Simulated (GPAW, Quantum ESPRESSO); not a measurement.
The K K edge of atom 2 in KAgF3 (Cmmm), with 8 F at 3.03 Å, 2 F at 3.09 Å and 2 F at 3.13 Å (distorted cuboctahedral, site symmetry mmm), was computed in 2 ways: excited-electron core hole (neutral cell) and no core hole. Program and functional: GPAW, LDA, Gaussian full width 0.9 eV up to 4 eV, rising linearly to 3.5 eV at 25 eV; cells of 5 and 10 atoms (the run without a hole in the smaller).

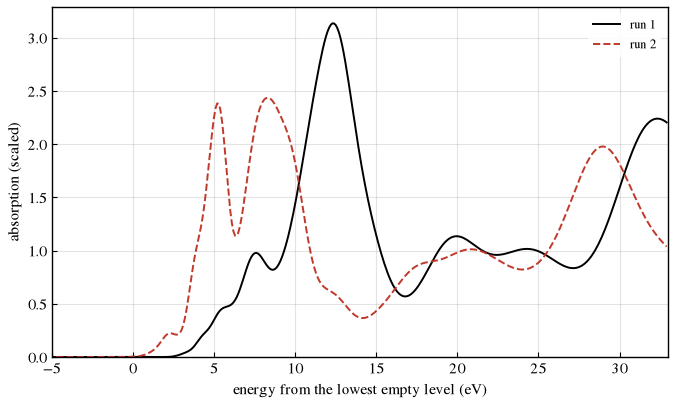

Each run is counted from its own lowest empty level or Fermi level and scaled to a mean of 1 over its first 20 eV.

Q: Which run is which?

Run 1: no core hole (area from −2 to 6 eV 0.8, main maxima 7.6 eV (0.98), 12.3 eV (3.13) and 20.0 eV (1.13)). Run 2: excited-electron core hole (neutral cell) (area from −2 to 6 eV 4.6, main maxima 5.2 eV (2.38), 8.3 eV (2.44), 20.8 eV (1.01) and 29.0 eV (1.98)). With each curve scaled to its own mean, the area from −2 to 6 eV with the hole is 4.6 against 0.8, and the centre of weight from −1 to 20 eV moves by -2.6 eV: the hole pulls the absorber's empty states down.

Wall times of the underlying runs (GPAW, LDA, KAgF3, cutoff 500 eV), all on 4 MPI ranks of Arm Neoverse V1, shared host:

| run | atoms | k-mesh | spectrum's k-mesh | empty bands | core hole | wall time |
| --- | --- | --- | --- | --- | --- | --- |
| SCF | 5 | 6×6×6 | – | – | – | 19 s |
| core-level spectrum | 5 | 8×8×8 | 6×6×7 | 51 | – | 69 s |
| core-level spectrum | 10 | 5×5×5 | 6×6×6 | 99 | XCH | 3.2 min |

[Hosts, paths, dates, database ids (printed as entryN), source tags and the programs' standing remarks are cut or masked in the printed files.]

[Lists of maxima count a maximum above −3 eV only where it reaches 4 % of the highest in the window and stands out from its surroundings by 2 % of it (1.5 % where it reaches 55 %); shoulders and weaker maxima are passed over, and of the rest the first, up to two pre-edge ones and the few strongest are named.]

[This study's Quantum ESPRESSO runs used version 7.5.]
